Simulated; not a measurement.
# Bands by layer and vacuum level of monolayer CuSi2P3

How far below the vacuum do the levels of monolayer CuSi2P3 lie, and where along the normal do they sit?

Calculated with an electronic-structure code; DFT, PBEsol, plane-wave PAW, default files, scalar-relativistic, in the first sound run; inputs show where later runs differ.

## (1) Starting point

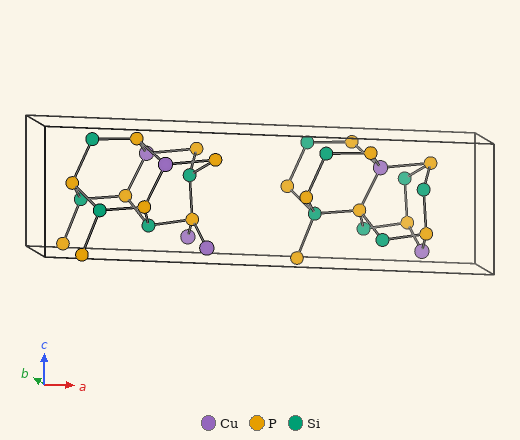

The cell as given, slightly off an axis (copper purple, phosphorus orange, silicon teal). This picture shows the conventional cell, with its axes. Some periodic images of atoms are drawn too.

Coordinates:

```cif
data_structure
_symmetry_space_group_name_H-M 'P 1'
_symmetry_Int_Tables_number 1
_cell_length_a 11.4761
_cell_length_b 11.4761
_cell_length_c 6.4417
_cell_angle_alpha 94.429
_cell_angle_beta 94.429
_cell_angle_gamma 18.242
_cell_volume 264.75
loop_
_atom_site_label
_atom_site_type_symbol
_atom_site_fract_x
_atom_site_fract_y
_atom_site_fract_z
_atom_site_occupancy
Cu1 Cu 0.36048 0.36048 0.11828 1
Cu2 Cu 0.26838 0.26838 0.74508 1
P3 P 0.58190 0.58190 0.53518 1
P4 P 0.22147 0.22147 0.41306 1
P5 P 0.08233 0.08233 0.02907 1
P6 P 0.84917 0.84917 0.29294 1
P7 P 0.72561 0.72561 0.89423 1
P8 P 0.37984 0.37984 0.79540 1
Si9 Si 0.12200 0.12200 0.37419 1
Si10 Si 0.75159 0.75159 0.23274 1
Si11 Si 0.62643 0.62643 0.87673 1
Si12 Si 0.84330 0.84330 0.63059 1
```

## (2) The crystal that the slab is cut from

The crystal itself, as given and without relaxation, is the reference for what the surface changes.

input.yaml

```yaml
crystal:
  lattice:
    - [11.330981, -1.81917, 0.0]
    - [11.330981, 1.81917, 0.0]
    - [-0.503819, 0.0, 6.421939]
  atoms:
    - { symbol: Cu, position: [0.360479, 0.360479, 0.118281] }
    - { symbol: Cu, position: [0.268384, 0.268384, 0.74508] }
    - { symbol: P, position: [0.581901, 0.581901, 0.535183] }
    - { symbol: P, position: [0.221468, 0.221468, 0.413061] }
    - { symbol: P, position: [0.082333, 0.082333, 0.029072] }
    - { symbol: P, position: [0.849171, 0.849171, 0.292939] }
    - { symbol: P, position: [0.725606, 0.725606, 0.89423] }
    - { symbol: P, position: [0.379844, 0.379844, 0.795403] }
    - { symbol: Si, position: [0.122, 0.122, 0.374187] }
    - { symbol: Si, position: [0.75159, 0.75159, 0.232744] }
    - { symbol: Si, position: [0.626431, 0.626431, 0.87673] }
    - { symbol: Si, position: [0.843295, 0.843295, 0.630589] }
kpoints:
  mp_grid: { grid: [6, 6, 4] }
scf:
  occupations: { method: fermi_dirac, width: 0.05 }
  n_extra_bands: 4
hamiltonian:
  xc: pbesol
  pseudopotentials: { kind: paw }
output:
  forces: true
  stress: true
```

Started as:

```
$ dft run input.yaml --threads 4 --pin off --max-ram 8192MiB --backend cpu --events-out ev --progress --plain --runs-dir out
```

Numbers of over 12 decimals in the logs are rounded to 6 here.

Log:

```text
basis.fft_grid_basis auto: the FFT boxes are laid along the combinations [[1, -1, 0], [0, 1, 0], [0, 0, 1]] of the cell's own vectors, 3.638, 11.476 and 6.442 Å long. The dense box has 25×80×45 points. Along the cell's own vectors, as sized, it would have 80×80×45, 3.20 times as many. Of the 2 symmetry operations that the crystal satisfies within crystal.symmetry.tolerance (time reversal apart; of a slab, those that  [...]
scf.n_extra_bands = 4 over 42 filled bands (N_el = 84.0): the run solves 46 bands
Engine: dft, aarch64-unknown-linux-gnu
Pseudopotentials: kind: paw
Pseudopotential: Cu, paw, valence charge 19, recommended cutoff 420 eV (normal), Cu.paw
Pseudopotential: P, paw, valence charge 5, recommended cutoff 420 eV (normal), P.paw
Pseudopotential: Si, paw, valence charge 4, recommended cutoff 420 eV (normal), Si.paw
Functional definition: PBEsol
  exchange = pbesol_x
  correlation = pbesol_c
Crystal: 12 atoms, lattice volume = 264.751 Å³
Basis set: ecut = 420 eV, 5161 PW (Γ), FFT grids on a1−a2, a2, a3, exchange–correlation on 50×160×90 points (8 copies of the dense FFT grid, shifted against one another)
Bands: 46, of which v1, the nominal top of the filled ones, is band 42 counted from 1 (41 counted from 0)
Symmetry: 2 space group operations
Space group: Cm (ITA 8), of the structure as read, at distance tolerance 6.4e-5 Å
k-points: 47 of 144 (time reversal used)
Non-local potential: Cu, projectors of the file, l = 0: 3, l = 1: 2, l = 2: 3, l = 3: 1
Non-local potential: P, projectors of the file, l = 0: 2, l = 1: 2, l = 2: 2
Non-local potential: Si, projectors of the file, l = 0: 2, l = 1: 2, l = 2: 2
PAW form: soft (Blöchl's): semilocal exchange-correlation on the pseudo side does not see the compensation charge
PAW frozen core: Cu, regenerated for the run's functional, and the local potential with it (the file was generated under x = pbe(κ = 0.804, μ = 0.219515), c = pbe(β = 0.066725))
PAW frozen core: P, regenerated for the run's functional, and the local potential with it (the file was generated under x = pbe(κ = 0.804, μ = 0.219515), c = pbe(β = 0.066725))
PAW frozen core: Si, regenerated for the run's functional, and the local potential with it (the file was generated under x = pbe(κ = 0.804, μ = 0.219515), c = pbe(β = 0.066725))
PAW one-centre angular grid: Cu, 590 points (default); XC on 64 Gauss nodes
PAW one-centre angular grid: P, 110 points (default); XC on 64 Gauss nodes
PAW one-centre angular grid: Si, 110 points (default); XC on 64 Gauss nodes
Initial density: superposition of atomic densities (neutral atoms: chi_scale 0, normalization atom), corrected by the library's trained network
Initial wavefunctions: pseudopotential atomic-orbital guess
Functional: x = pbesol(κ = 0.804, μ = 0.123457), c = pbesol(β = 0.046)
SCF iter   1: F=—  HF=-20104.700111 eV  |F-HF|=—  |Δ(HF+E_count)|=         —  Δρ=6.30e-3  dr2=1.52e-1  ethr=1.77e-3  ⟨swp⟩=9.9  Hψ=11879  notcnv=0
preconditioner: auto → LDOS  [metal: Δε(μ)=0.067 eV  Ē_g=6.656 eV  σ=0.050 eV  W_gap=0.32  n_scr=58 (ndim 8)  ℏωp=18.8 eV  f_vac=0.152  D(μ)=2.09/eV (n_scr^D=10)  β→1.0]
SCF iter   2: F=—  HF=-20104.733307 eV  |F-HF|=—  |Δ(HF+E_count)|=   3.32e-2  Δρ=8.80e-3  dr2=3.52e-1  ethr=1.80e-4  ⟨swp⟩=4.0  Hψ=5069  notcnv=0  recentre
SCF iter   3: F=—  HF=-20104.670095 eV  |F-HF|=—  |Δ(HF+E_count)|=   6.32e-2  Δρ=3.34e-3  dr2=2.57e-2  ethr=1.80e-4  ⟨swp⟩=4.1  Hψ=4331  notcnv=0
SCF iter   4: F=—  HF=-20104.665373 eV  |F-HF|=—  |Δ(HF+E_count)|=   4.72e-3  Δρ=9.42e-4  dr2=2.75e-3  ethr=3.06e-5  ⟨swp⟩=2.0  Hψ=3514  notcnv=0
SCF iter   5: F=—  HF=-20104.665020 eV  |F-HF|=—  |Δ(HF+E_count)|=   3.53e-4  Δρ=5.40e-4  dr2=6.04e-4  ethr=3.28e-6  ⟨swp⟩=2.1  Hψ=3392  notcnv=0
SCF iter   6: F=—  HF=-20104.664953 eV  |F-HF|=—  |Δ(HF+E_count)|=   6.79e-5  Δρ=2.09e-4  dr2=1.16e-4  ethr=7.19e-7  ⟨swp⟩=2.0  Hψ=3202  notcnv=0
SCF iter   7: F=—  HF=-20104.664934 eV  |F-HF|=—  |Δ(HF+E_count)|=   1.84e-5  Δρ=5.39e-5  dr2=1.43e-5  ethr=1.38e-7  ⟨swp⟩=2.0  Hψ=3300  notcnv=0
SCF iter   8: F=—  HF=-20104.664763 eV  |F-HF|=—  |Δ(HF+E_count)|=   1.71e-4  Δρ=1.98e-5  dr2=1.35e-6  ethr=1.71e-8  ⟨swp⟩=2.7  Hψ=3565  notcnv=0
SCF iter   9: F=—  HF=-20104.664763 eV  |F-HF|=—  |Δ(HF+E_count)|=   4.91e-8  Δρ=7.60e-6  dr2=1.50e-7  ethr=1.61e-9  ⟨swp⟩=2.4  Hψ=3727  notcnv=0
SCF iter  10: F=-20104.664763 eV  HF=-20104.664763 eV  |F-HF|=1.60e-10  |Δ(HF+E_count)|=   3.04e-8  Δρ=2.29e-6  dr2=9.38e-9  ethr=1.19e-10  ⟨swp⟩=5.0  Hψ=8684  notcnv=0
SCF 1 converged in 10 iterations: F = -20104.664763 eV  dr2 = 9.38e-9
  greatest PAW one-centre occupation: 1.000 electrons in one spin orbital (limit 2), on the Cu atom at site 0 (counted from 0), in its partial waves of l = 0
SCF converged after 10 iterations
Free energy (F): -20104.664763 eV
Harris-Foulkes:  -20104.664763 eV  (|F-HF|=1.60e-10)
Internal energy: -20104.646796 eV  (E = F + TS)
E sigma→0 (E₀):  -20104.655780 eV
Entropy (-TS):   -0.017967 eV (-1.497 meV/atom)
Fermi energy:    6.010338 eV
--- Per-component energies (eV) ---
  E_band       = -1167.028935
  E_kinetic    = 1184.028953
  E_local      = -18969.649142  (includes V_loc(G=0)·N_el)
  E_nonlocal   = 1087.163062
  E_hartree    = 8631.903294
  E_xc         = -762.850055
  E_vxc        = -782.233233  (∫ρ·V_xc dr)
  E_paw        = -8570.505247  (= ΣΔE_a)
  E_vpaw       = -950.137571  (= ΣTr[D̂ρ^β])
  E_aug_tail   = 0.000554  (compensation charges beyond the density's cutoff)
  E_ewald      = -2705.553438
  E_core_change = 0.815223  (= ΣΔE_core)
  E_smearing   = -0.017967  (= −TS)
  E_closure    = 0.000000  (closes the sum)
  Σ components = -20104.664763   (vs F -20104.664763, Δ=0.00e0)
--- Forces (eV/Å), atoms counted from 1 ---
  atom   1  Cu     0.00139314     0.00000000     0.02411986
  atom   2  Cu     0.05920747    -0.00000000    -0.07639191
  atom   3  P      0.08989139     0.00000000     0.04104899
  atom   4  P      0.19726404     0.00000000     0.19328480
  atom   5  P      0.08128129     0.00000000    -0.03186481
  atom   6  P      0.16220636    -0.00000000    -0.30031151
  atom   7  P      0.16825610    -0.00000000    -0.18287319
  atom   8  P     -0.08312660    -0.00000000    -0.02910930
  atom   9  Si    -0.06954267    -0.00000000    -0.00426239
  atom  10  Si    -0.24841281    -0.00000000    -0.03909930
  atom  11  Si    -0.03435154    -0.00000000     0.12224785
  atom  12  Si    -0.32404426     0.00000000     0.28320769
  max |Σ_I F_I| component: 2.19e-5 eV/Å
--- Stress (GPa, compression-positive) ---
       -0.850690       0.000000      -0.198115
        0.000000      -1.752068      -0.000000
       -0.198115      -0.000000      -1.771318
  P = ⅓ Tr σ = -1.4580 GPa (-14.580 kbar)
```

It took 14 s on 4 threads of Arm Neoverse V2, shared host; peak memory 0.88 GiB.

Reading the cycles: dr2 is the Hartree energy of the density residual (eV), the measure of convergence; HF is the Harris–Foulkes estimate of the energy, which meets the free energy F at convergence.

This step gave:

| Property | Result |
| --- | --- |
| free energy | -20104.6648 eV |
| energy at zero smearing | -20104.6558 eV |
| smearing term TS | 0.01797 eV |
| Fermi energy | 6.010 eV |
| symmetry operations | 2 |
| pressure | -1.458 GPa |

Forces of up to 0.43 eV/Å remain, so this geometry is not at rest at this level.

[end of part 1 of 4]

[Logs are printed without paths, hosts, clocks, repeated set-up lines and the standing remarks that a program may print on its own settings, such as how far it seeks lower states.]

[Hosts, paths, dates, database ids (printed as entryN), source tags and the programs' standing remarks are cut or masked in the printed files.]

[Maps of the electrostatic potential energy from the program leave out the sawtooth potential of an applied field or a dipole correction, so their vacuum need not be flat; work functions include it.]
